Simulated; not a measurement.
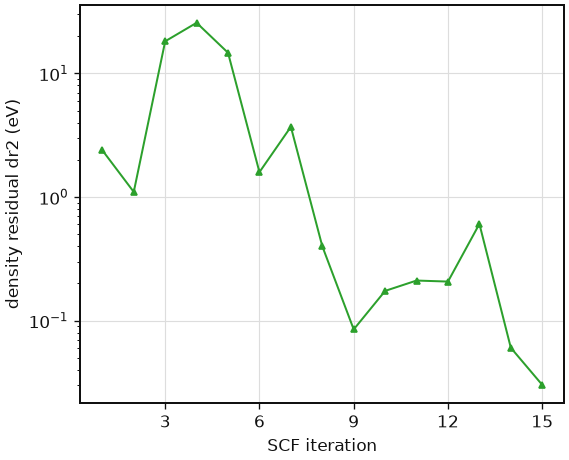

The plot shows the SCF iterations of a calculation: density residual dr2. dr2 is the charge part; the magnetisation has a residual of its own.

Program: an electronic-structure code.

```
crystal:
  lattice:
    - [3.5822303586, 0.0, 0.0]
    - [0.0, 3.5822303586, 0.0]
    - [0.0, 0.0, 3.5822303586]
  atoms:
    - { symbol: Fe, position: [0.0, 0.0, 0.0], spin: 4.0 }
    - { symbol: Co, position: [0.5, 0.5, 0.0], spin: 3.0 }
    - { symbol: Co, position: [0.5, 0.0, 0.5], spin: 3.0 }
    - { symbol: Co, position: [0.0, 0.5, 0.5], spin: -3.0 }
basis:
  ecutwfc: 420
kpoints:
  mp_grid: { grid: [12, 12, 12] }
hamiltonian:
  xc: pbesol
scf:
  occupations: { method: gaussian, width: 0.1 }
  lower_state_search: "off"
output:
  forces: true
  stress: true
  eigenvalues: true
  populations: true
magnetization:
  spin_polarized: true
```

Run as:
```bash
dft run input.yaml --threads 1 --pin off --max-ram 2560MiB --backend cpu --events-out ev --progress --plain --runs-dir out
```

> Did the calculation converge?

It did not finish: the time limit cut it off after 15 iterations. The residual first shoots up to about 26 at step 4. It is still falling at the last step (down to 0.03).

Cost: the PBEsol single point behind this (4 atoms in its input) was stopped at its time limit after 64 s of wall time on one thread of Intel Xeon Platinum 8259CL (Skylake/Cascade Lake), with a peak memory of 0.82 GiB. The host was shared with other jobs. The program was a development build.
